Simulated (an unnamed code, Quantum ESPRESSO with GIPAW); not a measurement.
## SiO2: relaxing the structure ahead of an NMR calculation

Shieldings are sensitive to bond lengths. How much do they change when the atoms of SiO2 are relaxed?

Program: Quantum ESPRESSO with GIPAW 8.0dev (patched build). Level of theory: DFT, PBEsol, plane-wave PAW (pslibrary 1.0.0 recipes), relaxation. Results are calculated unless marked as measured.

**1. The structure**

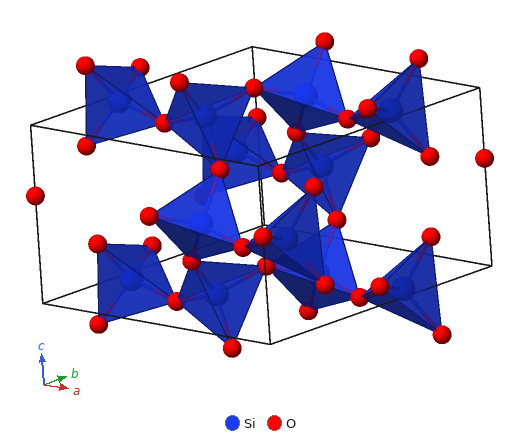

Start, viewed slightly off an axis; silicon blue, oxygen red. This picture shows the conventional cell, with its axes. Bonds to atoms that aren't drawn are left out. Some periodic images of atoms are drawn too.

**2. Relaxing the atoms**

The atoms that the input leaves free are moved downhill until their forces fall under the threshold; the cell stays fixed.

Input file relax.in:

```
&control
  calculation = 'relax'
  prefix = 'x'
  outdir = './tmp/'
  pseudo_dir = './'
  nstep = 50
  forc_conv_thr = 6.0d-04
  etot_conv_thr = 1.0d-05
/
&system
  ibrav = 0
  nat = 12
  ntyp = 2
  ecutwfc = 50
  ecutrho = 330
  nbnd = 32
/
&electrons
  conv_thr = 1.0d-08
  mixing_beta = 0.7
  electron_maxstep = 100
/
&ions
/
ATOMIC_SPECIES
  Si 28.085 Si.pbesol-n-kjpaw_psl.1.0.0-gipaw.UPF
  O 15.999 O.pbesol-n-kjpaw_psl.1.0.0-gipaw.UPF
CELL_PARAMETERS angstrom
  8.27706003 0.00000000 0.00000000
  0.00000000 4.40433797 2.48101540
  0.00000000 -4.40433797 2.48101540
ATOMIC_POSITIONS crystal
  Si 0.06267094 0.65976343 0.33132652
  Si 0.56267094 0.33132652 0.65976343
  Si 0.43732906 0.65976343 0.33132652
  Si 0.93732906 0.33132652 0.65976343
  O 0.95668027 0.96807212 0.53467447
  O 0.50000000 0.39658322 0.39658322
  O 0.04331973 0.53467447 0.96807212
  O 0.75000000 0.42638748 0.73876801
  O 0.45668027 0.53467447 0.96807212
  O 0.25000000 0.73876801 0.42638748
  O 0.54331973 0.96807212 0.53467447
  O 0.00000000 0.39658322 0.39658322
K_POINTS automatic
  2 3 3 0 0 0
```

Command:

```
$ mpirun -np 4 pw.x -nk 4 -in relax.in > relax.out
```

The log of the run:

```text
using ibrav=0 with symmetry is DISCOURAGED, use correct ibrav instead

     bravais-lattice index     =            0
     lattice parameter (alat)  =      15.6414  a.u.
     unit-cell volume          =    1220.7108 (a.u.)^3
     number of atoms/cell      =           12
     number of atomic types    =            2
     number of electrons       =        64.00
     number of Kohn-Sham states=           32
     kinetic-energy cutoff     =      50.0000  Ry
     charge density cutoff     =     330.0000  Ry
     scf convergence threshold =      1.0E-08
     mixing beta               =       0.7000
     number of iterations used =            8  plain     mixing
     energy convergence thresh.=      1.0E-05
     force convergence thresh. =      6.0E-04
     Exchange-correlation= SLA-PW-PSX-PSC
                           (   1   4  10   8   0   0   0)
     nstep                     =           50

     celldm(1)=  15.641377  celldm(2)=   0.000000  celldm(3)=   0.000000
     celldm(4)=   0.000000  celldm(5)=   0.000000  celldm(6)=   0.000000

     crystal axes: (cart. coord. in units of alat)
               a(1) = (   1.000000   0.000000   0.000000 )
               a(2) = (   0.000000   0.532114   0.299746 )
               a(3) = (   0.000000  -0.532114   0.299746 )

     reciprocal axes: (cart. coord. in units 2 pi/alat)
               b(1) = (  1.000000  0.000000 -0.000000 )
               b(2) = ( -0.000000  0.939649  1.668079 )
               b(3) = (  0.000000 -0.939649  1.668079 )

     PseudoPot. # 1 for Si read from file:
     ./Si.pbesol-n-kjpaw_psl.1.0.0-gipaw.UPF

     PseudoPot. # 2 for O  read from file:
     ./O.pbesol-n-kjpaw_psl.1.0.0-gipaw.UPF

     atomic species   valence    mass     pseudopotential
     Si                4.00    28.08500     Si( 1.00)
     O                 6.00    15.99900     O ( 1.00)

      4 Sym. Ops. (no inversion) found ( 2 have fractional translation)

   Cartesian axes

     site n.     atom                  positions (alat units)
         1        Si     tau(   1) = (   0.0626709   0.1747658   0.2970752  )
         2        Si     tau(   2) = (   0.5626709  -0.1747658   0.2970752  )
         3        Si     tau(   3) = (   0.4373291   0.1747658   0.2970752  )
         4        Si     tau(   4) = (   0.9373291  -0.1747658   0.2970752  )
         5        O      tau(   5) = (   0.9566803   0.2306169   0.4504422  )
         6        O      tau(   6) = (   0.5000000   0.0000000   0.2377484  )
         7        O      tau(   7) = (   0.0433197  -0.2306169   0.4504422  )
         8        O      tau(   8) = (   0.7500000  -0.1662220   0.3492507  )
         9        O      tau(   9) = (   0.4566803  -0.2306169   0.4504422  )
        10        O      tau(  10) = (   0.2500000   0.1662220   0.3492507  )
        11        O      tau(  11) = (   0.5433197   0.2306169   0.4504422  )
        12        O      tau(  12) = (   0.0000000   0.0000000   0.2377484  )

     number of k points=     8
                       cart. coord. in units 2pi/alat
        k(    1) = (   0.0000000   0.0000000   0.0000000), wk =   0.1111111
        k(    2) = (   0.0000000  -0.3132162   0.5560264), wk =   0.4444444
        k(    3) = (   0.0000000   0.0000000   1.1120528), wk =   0.2222222
        k(    4) = (   0.0000000   0.6264324  -0.0000000), wk =   0.2222222
        k(    5) = (  -0.5000000   0.0000000   0.0000000), wk =   0.1111111
        k(    6) = (  -0.5000000  -0.3132162   0.5560264), wk =   0.4444444
        k(    7) = (  -0.5000000   0.0000000   1.1120528), wk =   0.2222222
        k(    8) = (  -0.5000000   0.6264324  -0.0000000), wk =   0.2222222

     Dense  grid:   123549 G-vectors     FFT dimensions: (  96,  60,  60)

     Smooth grid:    58319 G-vectors     FFT dimensions: (  72,  45,  45)

     Check: negative core charge=   -0.000003

     Initial potential from superposition of free atoms

     starting charge      63.9978, renormalised to      64.0000
     Starting wfcs are   48 randomized atomic wfcs

     Self-consistent Calculation

     iteration #  1     ecut=    50.00 Ry     beta= 0.70
     Davidson diagonalization with overlap
     ethr =  1.00E-02,  avg # of iterations =  2.0

     total energy              =    -510.46266702 Ry
     estimated scf accuracy    <       3.82947028 Ry

     iteration #  2     ecut=    50.00 Ry     beta= 0.70
     Davidson diagonalization with overlap
     ethr =  5.98E-03,  avg # of iterations =  6.6

     total energy              =    -512.86465747 Ry
     estimated scf accuracy    <       1.77037346 Ry

     iteration #  3     ecut=    50.00 Ry     beta= 0.70
     Davidson diagonalization with overlap
     ethr =  2.77E-03,  avg # of iterations =  2.0

     total energy              =    -512.76694525 Ry
     estimated scf accuracy    <       0.45441958 Ry

     iteration #  4     ecut=    50.00 Ry     beta= 0.70
     Davidson diagonalization with overlap
     ethr =  7.10E-04,  avg # of iterations =  6.0

     total energy              =    -513.11649641 Ry
     estimated scf accuracy    <       0.14593015 Ry

     iteration #  5     ecut=    50.00 Ry     beta= 0.70
     Davidson diagonalization with overlap
     ethr =  2.28E-04,  avg # of iterations =  5.0

     total energy              =    -513.17957845 Ry
[...]
NEW-OLD atomic charge density approx. for the potential

     Check: negative core charge=   -0.000003

     Self-consistent Calculation

[...]
End of self-consistent calculation
     [one-electron energies left out]

!    total energy              =    -513.18858029 Ry
     total all-electron energy =     -3517.615556 Ry
[...]
The total energy is the sum of the following terms:
     one-electron contribution =    -192.59284971 Ry
     hartree contribution      =     128.47522357 Ry
     xc contribution           =     -84.80692679 Ry
     ewald contribution        =    -152.68626187 Ry
     one-center paw contrib.   =    -211.57776549 Ry

     convergence has been achieved in  11 iterations

     Forces acting on atoms (cartesian axes, Ry/au):

[...]
Total force =     0.004015     Total SCF correction =     0.000034
     Energy error            =      2.6E-04 Ry
     Gradient error          =      1.5E-03 Ry/Bohr

     number of scf cycles    =   5
     number of bfgs steps    =   4

     energy             old  =    -513.1883229515 Ry
     energy             new  =    -513.1885802912 Ry

     CASE: energy            _new < energy            _old

     new trust radius        =       0.0116726223 bohr
     new conv_thr            =       0.0000000003 Ry

ATOMIC_POSITIONS (crystal)
[...]
XML data file
     NEW-OLD atomic charge density approx. for the potential

     Check: negative core charge=   -0.000003

     Self-consistent Calculation

[...]
End of self-consistent calculation
     [one-electron energies left out]

!    total energy              =    -513.18864033 Ry
     total all-electron energy =     -3517.615616 Ry
[...]
The total energy is the sum of the following terms:
     one-electron contribution =    -191.91804663 Ry
     hartree contribution      =     128.13970972 Ry
     xc contribution           =     -84.78058561 Ry
     ewald contribution        =    -153.05332553 Ry
     one-center paw contrib.   =    -211.57639229 Ry

     convergence has been achieved in  14 iterations

     Forces acting on atoms (cartesian axes, Ry/au):

[...]
Total force =     0.001229     Total SCF correction =     0.000002
     Energy error            =      6.0E-05 Ry
     Gradient error          =      3.7E-04 Ry/Bohr

     number of scf cycles    =   6
     number of bfgs steps    =   5

     energy             old  =    -513.1885802912 Ry
     energy             new  =    -513.1886403344 Ry

     CASE: energy            _new < energy            _old

     new trust radius        =       0.0005736841 bohr
     new conv_thr            =            1.0E-10 Ry

ATOMIC_POSITIONS (crystal)
[...]
XML data file
     NEW-OLD atomic charge density approx. for the potential

     Check: negative core charge=   -0.000003

     Self-consistent Calculation

[...]
Threshold (ethr) on eigenvalues was too large:
     Diagonalizing with lowered threshold

[...]
total energy              =    -513.18864078 Ry
[...]
iteration #  4     ecut=    50.00 Ry     beta= 0.70
     Davidson diagonalization with overlap
     ethr =  1.44E-11,  avg # of iterations =  2.0

     total energy              =    -513.18864078 Ry
     estimated scf accuracy    <          2.1E-09 Ry

     iteration #  5     ecut=    50.00 Ry     beta= 0.70
     Davidson diagonalization with overlap
     ethr =  3.33E-12,  avg # of iterations =  7.2

     total energy              =    -513.18864078 Ry
     estimated scf accuracy    <          2.0E-09 Ry

     iteration #  6     ecut=    50.00 Ry     beta= 0.70
     Davidson diagonalization with overlap
     ethr =  3.06E-12,  avg # of iterations =  1.9

     total energy              =    -513.18864078 Ry
     estimated scf accuracy    <          4.0E-10 Ry

     iteration #  7     ecut=    50.00 Ry     beta= 0.70
     Davidson diagonalization with overlap
     ethr =  6.32E-13,  avg # of iterations =  6.8

     total energy              =    -513.18864078 Ry
     estimated scf accuracy    <          3.8E-10 Ry

     iteration #  8     ecut=    50.00 Ry     beta= 0.70
     Davidson diagonalization with overlap
     ethr =  5.97E-13,  avg # of iterations =  1.9

     End of self-consistent calculation
     [one-electron energies left out]

!    total energy              =    -513.18864078 Ry
     total all-electron energy =     -3517.615617 Ry
     estimated scf accuracy    <          8.7E-11 Ry

     The total energy is the sum of the following terms:
     one-electron contribution =    -191.93298114 Ry
     hartree contribution      =     128.14712661 Ry
     xc contribution           =     -84.78118792 Ry
     ewald contribution        =    -153.04517393 Ry
     one-center paw contrib.   =    -211.57642440 Ry

     convergence has been achieved in   8 iterations

     Forces acting on atoms (cartesian axes, Ry/au):

[...]
atom    8 type  2   force =     0.00000000    0.00012033    0.00005993
     atom    9 type  2   force =     0.00015983    0.00007377   -0.00018704
     atom   10 type  2   force =     0.00000000   -0.00012033    0.00005993
     atom   11 type  2   force =    -0.00015983   -0.00007377   -0.00018704
     atom   12 type  2   force =     0.00000000   -0.00000000   -0.00007237

     Total force =     0.000712     Total SCF correction =     0.000022
     Energy error            =      4.5E-07 Ry
     Gradient error          =      1.9E-04 Ry/Bohr

     bfgs converged in   7 scf cycles and   6 bfgs steps
     (criteria: energy <  1.0E-05 Ry, force <  6.0E-04 Ry/Bohr)

     End of BFGS Geometry Optimization

     Final energy             =    -513.1886407843 Ry

     File ./tmp/x.bfgs deleted, as requested
Begin final coordinates

ATOMIC_POSITIONS (crystal)
[...]
O                0.7500000000        0.4310629843        0.7432902181
O                0.4544141589        0.5369554976        0.9665603267
O                0.2500000000        0.7432902181        0.4310629843
O                0.5455858411        0.9665603267        0.5369554976
O                0.0000000000        0.3914482763        0.3914482763
End final coordinates

     XML data file, charge density, pseudopotentials, collected wavefunctions

   JOB DONE.
```

Elapsed: 3.4 min, on 4 MPI ranks of Arm Neoverse V2, shared host; peak memory 1 GiB; 14 min of CPU time.

The steps of the relaxation:

```
step  energy less that of the first step (eV)  largest force (eV/Å)
   1                                   0.0000                0.1521
   2                                  -0.0033                0.1333
   3                                  -0.0066                0.1128
   4                                  -0.0104                0.0849
   5                                  -0.0139                0.0390
   6                                  -0.0147                0.0128
   7                                  -0.0147                0.0066
```

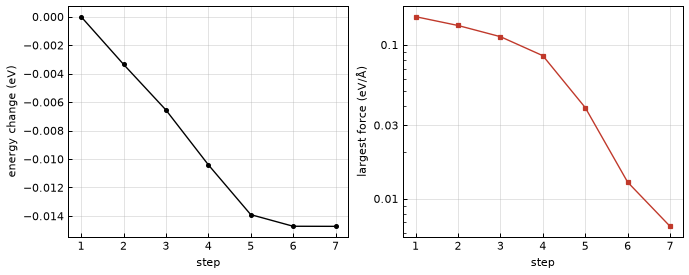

Energy and largest force along the relaxation.

The atoms that moved most (Å):

```
atom      dx      dy      dz  length
  O6   0.000   0.000  -0.025   0.025
 O12   0.000   0.000  -0.025   0.025
  O9  -0.019   0.017   0.002   0.025
  O7   0.019   0.017   0.002   0.025
  O5  -0.019  -0.017   0.002   0.025
 O11   0.019  -0.017   0.002   0.025
 O10   0.000  -0.001   0.023   0.023
  O8   0.000   0.001   0.023   0.023
```

Final coordinates:

```
CELL_PARAMETERS angstrom
8.27706 0.00000 0.00000
0.00000 4.40434 2.48102
0.00000 -4.40434 2.48102
ATOMIC_POSITIONS crystal
Si 0.06263 0.65966 0.33120
Si 0.56263 0.33120 0.65966
Si 0.43737 0.65966 0.33120
Si 0.93737 0.33120 0.65966
O 0.95441 0.96656 0.53696
O 0.50000 0.39145 0.39145
O 0.04559 0.53696 0.96656
O 0.75000 0.43106 0.74329
O 0.45441 0.53696 0.96656
O 0.25000 0.74329 0.43106
O 0.54559 0.96656 0.53696
O 0.00000 0.39145 0.39145
```

The relaxation ends 1.2 meV an atom lower, with a largest force of 0.0066 eV/Å.

**3. Shieldings on the relaxed structure**

The current that a uniform magnetic field induces gives the shielding at each nucleus.

pw.x and gipaw.x (a patched development version of Quantum ESPRESSO), PBEsol, 55 Ry, mesh 2×4×4.

Input file nmr.in:

```
&inputgipaw
  job = 'nmr'
  prefix = 'x'
  tmp_dir = './tmp/'
  restart_mode = 'from_scratch'
  verbosity = 'low'
  q_gipaw = 0.01
  spline_ps = .true.
  conv_threshold = 1.0d-11
  use_nmr_macroscopic_shape = .false.
  pawproj(1) = .true.
  pawproj(2) = .true.
/
```

Command:

```
$ mpirun -np 4 gipaw.x -in nmr.in > nmr.out
```

The log of the run:

```text
[banner, memory and clock lines left out]
[a note of our patched build left out]

     Parallelizing q-star over 1 images

     IMPORTANT: XC functional enforced from input :
     Exchange-correlation= PBESOL
                           (   1   4  10   8   0   0   0)
     Any further DFT definition will be discarded
     Please, verify this is what you really want

     Check: negative core charge=   -0.000003
[...]
alpha_pv=     38.3742 eV

     spline_ps is .false., expect some extrapolation errors

     q-space interpolation up to    66.00 Rydberg

     GIPAW job: nmr
     NMR macroscopic correction: no
[...]
Computing the magnetic susceptibility     isolve=0    ethr=  0.1000E-10
     Starting from scratch
     k-point #    1 of    14      pool #  1    cpu time:       1.0
[...]
End of magnetic susceptibility calculation

     f-sum rule (1st term):
           -60.2913          0.0000          0.0000
             0.0000        -60.2909         -0.0000
             0.0000         -0.0000        -60.2910

[...]
Atom  3  Si  pos: (  0.437368  0.174777  0.297005)  Total sigma:         430.20
[...]
Atom  4  Si  pos: (  0.937368 -0.174777  0.297005)  Total sigma:         430.20
[...]
Atom  5  O   pos: (  0.954414  0.228599  0.450673)  Total sigma:         210.10
[...]
O       5    anisotropy:     85.84    eta:    0.0355
[...]
Atom  6  O   pos: (  0.500000 -0.000000  0.234670)  Total sigma:         210.31
[...]
O       6    anisotropy:     87.43    eta:    0.0493
[...]
Atom  7  O   pos: (  0.045586 -0.228599  0.450673)  Total sigma:         210.10
[...]
Atom  8  O   pos: (  0.750000 -0.166140  0.352008)  Total sigma:         210.87
[...]
O       8    anisotropy:     86.52    eta:    0.0661
[...]
Atom  9  O   pos: (  0.454414 -0.228599  0.450673)  Total sigma:         210.10
[...]
Atom 10  O   pos: (  0.250000  0.166140  0.352008)  Total sigma:         210.87
[...]
Atom 11  O   pos: (  0.545586  0.228599  0.450673)  Total sigma:         210.10
[...]
Atom 12  O   pos: (  0.000000 -0.000000  0.234670)  Total sigma:         210.31
[...]
```

Run time: 10 min. Hardware: 4 MPI ranks; peak memory 0.56 GiB.

Before and after:

```
site  atom no.  mean bond before (Å)  after (Å)  σ_iso before (ppm)  after (ppm)
  Si         1                 1.611      1.619               432.0        430.2
O(1)         5                 1.611      1.618               212.3        210.1
O(2)         6                 1.613      1.621               212.4        210.3
O(3)         8                 1.611      1.618               212.9        210.9
```

**4. Outcome**

```
σ_iso of Si   : 430.2 ppm
σ_iso of O(1) : 210.1 ppm
σ_iso of O(2) : 210.3 ppm
σ_iso of O(3) : 210.9 ppm
```

The largest change of shielding is -2.2 ppm, on O(1). The largest move of an atom is 0.025 Å in the cell's frame. In PBE checks against another PAW code, field gradients made this way came out (cores as stored) 4 to 9 % larger on O (three silicas and corundum) and 6 % smaller on Al (corundum alone). This build of gipaw.x prints that it is not audited and that its numbers are no references by themselves. The session's other runs are not shown; 0 of its 12 runs failed.

[Banner, clock, file and message-heading lines were taken out of the pw.x and gipaw.x logs.]

[Logs are printed without paths, hosts, clocks, repeated set-up lines and the standing remarks that a program may print on its own settings, such as how far it seeks lower states.]

[Hosts, paths, dates, database ids (printed as entryN), source tags and the programs' standing remarks are cut or masked in the printed files.]
